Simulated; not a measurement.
**TiHCl+ (quartet): correlated methods under varied settings**

Aim: run TiHCl+ (quartet) at one geometry under a spread of methods and options, and see what each costs and gives.

Computed with an electronic-structure code, Gaussian basis. Level: the settings change from run to run.

32 further runs of the same task are left out: 8 for a known fault of the program, 12 that didn't finish, 12 set aside as unsound or not needed. Runs told in other sessions of the task aren't counted.

**1. What is computed**

The geometry is a PBE0/def2-TZVP stationary point (not a proven minimum) of the parent state, kept for this charge and spin.

3 atoms, charge 1, spin multiplicity 4.

Atoms are counted from 1 here; the program's logs count them from 0.

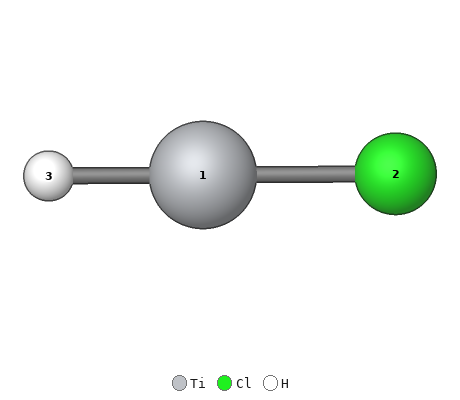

The structure; titanium light grey, chlorine green, hydrogen white; atoms are numbered from 1 in the order of the file.

As a file:

```xyz
3
ClHTi
Ti    0.0000    0.0000    0.1499
Cl    0.0000    0.0000   -2.1050
H     0.0000    0.0000    1.9551
```

**2. CASCI(3,5)/STO-3G**

in.yaml reads:

```yaml
crystal:
  periodic: [false, false, false]
  atoms:
    - {symbol: Ti, position_ang: [0.000000, 0.000000, 0.149900]}
    - {symbol: Cl, position_ang: [0.000000, 0.000000, -2.105000]}
    - {symbol: H, position_ang: [0.000000, 0.000000, 1.955100]}
basis:
  gaussian: {orbitals: STO-3G}
total_charge: 1
magnetization: {spin_polarized: false, initial_magnetization: 3}
hamiltonian: {pseudopotentials: {relativity: none}}
correlation: {active_space: {window: {electrons: 3, orbitals: 5}, fixed_orbitals: true}}
output: {forces: true}
```

Run with:

```bash
> dft run in.yaml --threads 1 --pin off --events-out ev --progress --plain --max-ram 2393MiB
```

The log of the run:

```text
Functional definition: HF
  name "HF"
  cite "Fock, Z. Phys. 61, 126 (1930) doi:10.1007/BF01340294"
  parent pbe
  exchange = exact_x
  correlation = 0
348 factors; integrals over basis functions are off by at most 3.2e-4 eV
mean field evaluation 1: about -35224.0834 eV, gradient 2.0e1 eV
mean field evaluation 2: about -35224.1022 eV, gradient 2.0e1 eV
mean field evaluation 4: about -35226.9077 eV, gradient 9.3e0 eV
mean field evaluation 8: about -35227.8427 eV, gradient 3.9e-1 eV
mean field evaluation 16: about -35227.8448 eV, gradient 2.5e-2 eV
mean field evaluation 32: about -35227.9957 eV, gradient 1.1e0 eV
mean field evaluation 64: about -35227.6004 eV, gradient 4.7e0 eV
mean field evaluation 96: about -35227.8449 eV, gradient 9.8e-3 eV
mean field evaluation 128: about -35225.0072 eV, gradient 5.1e-1 eV
mean field evaluation 160: about -35227.8650 eV, gradient 3.6e-1 eV
mean field evaluation 192: about -35227.8449 eV, gradient 1.0e-5 eV
mean field -35228.14656451 eV, -1294.6105077504 hartree, gradient 2.5e-6 eV, S^2 3.750000; 17 other end points of the search recorded, 0 dependent functions left out
reference -35228.14656451 eV, -1294.6105077504 hartree; 21, 18 occupied and 7, 10 virtual orbitals, 348 factors
state -35228.14656451 eV, -1294.6105077504 hartree
the calculation of the forces begins
Total energy: -35228.14656451 eV, -1294.6105077504 hartree
Atom 0 at     0.000000     0.000000     0.149900 Å, force     0.000000    -0.000000    -4.922367 eV/Å
Atom 1 at     0.000000     0.000000    -2.105000 Å, force    -0.000000     0.000000     2.716471 eV/Å
Atom 2 at     0.000000     0.000000     1.955100 Å, force     0.000000     0.000000     2.205896 eV/Å
Dipole moment:     0.000000    -0.000000     2.091588 e Å
```

Run time: 1.5 s. Hardware: 1 thread of Arm Neoverse V1, shared host.

From the report: 1 determinant; active occupations 1.00, 1.00, 1.00, 0.00, 0.00. With so small a space the active step adds no correlation: the energy is the mean field's.

**3. CCSD on ROHF/def2-SVP**

in.yaml reads:

```yaml
crystal:
  periodic: [false, false, false]
  atoms:
    - {symbol: Ti, position_ang: [0.000000, 0.000000, 0.149900]}
    - {symbol: Cl, position_ang: [0.000000, 0.000000, -2.105000]}
    - {symbol: H, position_ang: [0.000000, 0.000000, 1.955100]}
basis:
  gaussian: {orbitals: def2-SVP}
total_charge: 1
magnetization: {spin_polarized: false, initial_magnetization: 3}
correlation: {method: ccsd, electrons: valence}
scf: {lower_state_search: full}
```

Same command.

The log of the run, cut to the lines that bear on the results:

```text
Functional definition: HF
  name "HF"
  cite "Fock, Z. Phys. 61, 126 (1930) doi:10.1007/BF01340294"
  parent pbe
[...]
561 factors; integrals over basis functions are off by at most 1.7e-3 eV
[...]
mean field -35591.89601335 eV, -1307.9780534369 hartree, gradient 2.5e-6 eV, S^2 3.750000; 48 other end points of the search recorded, 0 dependent functions left out
[...]
determinant -35591.89601335 eV, -1307.9780534369 hartree, with singles and doubles -35600.87289155 eV, -1308.3079476259 hartree
determinant -35591.82584714 eV, -1307.9754748762 hartree, with singles and doubles -35600.83528498 eV, -1308.3065656102 hartree
determinant -35591.67739465 eV, -1307.9700193480 hartree, with singles and doubles -35600.75970766 eV, -1308.3037881949 hartree
determinant -35591.46479951 eV, -1307.9622066207 hartree, with singles and doubles -35600.66469839 eV, -1308.3002966687 hartree
[...]
determinant -35591.67739465 eV, -1307.9700193480 hartree, with singles and doubles -35600.77657075 eV, -1308.3044079022 hartree
determinant -35591.46479951 eV, -1307.9622066207 hartree, with singles and doubles -35600.67313127 eV, -1308.3006065712 hartree
determinant -35591.37079719 eV, -1307.9587520991 hartree, with singles and doubles -35600.49994004 eV, -1308.2942419109 hartree
determinant -35591.28360345 eV, -1307.9555477883 hartree, with singles and doubles -35600.51418023 eV, -1308.2947652282 hartree
10 core orbitals not correlated: weight in the atoms' cores, before any rotation towards them, 1.000 or more for the frozen orbitals, at most 0.000 for the correlated occupied ones
reference -35591.89601335 eV, -1307.9780534369 hartree; 11, 8 occupied and 33, 36 virtual orbitals, 561 factors
second order -8.01132865 eV of doubles, -0.06913864 eV of singles
cycle   1  -8.98535397 eV  change    3.1e-6 eV  update   2.3e-6
Total energy: -35600.88136732 eV, -1308.3082591048 hartree
```

It took 71 s on 1 thread of Arm Neoverse V1, shared host.

From the report: correlation -8.9854 eV; T1 0.029; largest double amplitude 0.03.

**4. BCCD(T) on ROHF/def2-SVP**

in.yaml: that of step 3 with these lines changed.

```diff
@@ -10,3 +10,3 @@
 magnetization: {spin_polarized: false, initial_magnetization: 3}
-correlation: {method: ccsd, electrons: valence}
+correlation: {method: bccd_t, electrons: outside_noble_gas}
 scf: {lower_state_search: full}
```

Launched as before.

The log of the run, cut to the lines that bear on the results:

```text
Functional definition: HF
  name "HF"
  cite "Fock, Z. Phys. 61, 126 (1930) doi:10.1007/BF01340294"
  parent pbe
[...]
561 factors; integrals over basis functions are off by at most 1.7e-3 eV
[...]
mean field -35591.89601335 eV, -1307.9780534369 hartree, gradient 2.5e-6 eV, S^2 3.750000; 48 other end points of the search recorded, 0 dependent functions left out
[...]
determinant -35591.89601335 eV, -1307.9780534369 hartree, with singles and doubles -35596.68715766 eV, -1308.1541247427 hartree
determinant -35591.82584714 eV, -1307.9754748762 hartree, with singles and doubles -35596.64167170 eV, -1308.1524531646 hartree
determinant -35591.67739465 eV, -1307.9700193480 hartree, with singles and doubles -35596.57100902 eV, -1308.1498563592 hartree
determinant -35591.46479951 eV, -1307.9622066207 hartree, with singles and doubles -35596.40591713 eV, -1308.1437893438 hartree
[...]
determinant -35591.46479951 eV, -1307.9622066207 hartree, with singles and doubles -35596.41242759 eV, -1308.1440285990 hartree
determinant -35591.37079719 eV, -1307.9587520991 hartree, with singles and doubles -35596.46051660 eV, -1308.1457958374 hartree
determinant -35591.28360345 eV, -1307.9555477883 hartree, with singles and doubles -35596.37716326 eV, -1308.1427326589 hartree
[...]
14 core orbitals not correlated: weight in the atoms' cores, before any rotation towards them, 0.998 or more for the frozen orbitals, at most 0.001 for the correlated occupied ones
reference -35591.89601335 eV, -1307.9780534369 hartree; 7, 4 occupied and 33, 36 virtual orbitals, 561 factors
second order -4.29491939 eV of doubles, -0.01021741 eV of singles
cycle   1  -4.77780157 eV  change    2.6e-2 eV  update   1.7e-2
[...]
cycle  18  -4.78044711 eV  change    9.6e-6 eV  update   1.1e-5
perturbative correction -0.17186964 eV, -0.0063160929 hartree
Total energy: -35596.84833010 eV, -1308.1600477208 hartree
```

It took 51 s on 1 thread of Arm Neoverse V1, shared host.

From the report: correlation -4.9523 eV; largest double amplitude 0.06.

**5. All runs side by side**

| level | correlated | functions | energy (eV) | time |
| --- | --- | --- | --- | --- |
| CASCI(3,5)/STO-3G |  | 28 | -35228.1466 | 1.5 s |
| CCSD on ROHF/def2-SVP | valence | 54 | -35600.8814 | 71 s |
| BCCD(T) on ROHF/def2-SVP | outside noble gas | 54 | -35596.8483 | 51 s |

**6. Summary of results**

```
quantity                        value
    runs                            3
quickest     CASCI(3,5)/STO-3G, 1.5 s
 slowest  CCSD on ROHF/def2-SVP, 71 s
```

In words: Total energies in different bases, with other cores or another treatment of relativity can't be set against each other. CCSD on ROHF/def2-SVP took 48 times as long as CASCI(3,5)/STO-3G; the jobs differ in more than the method.
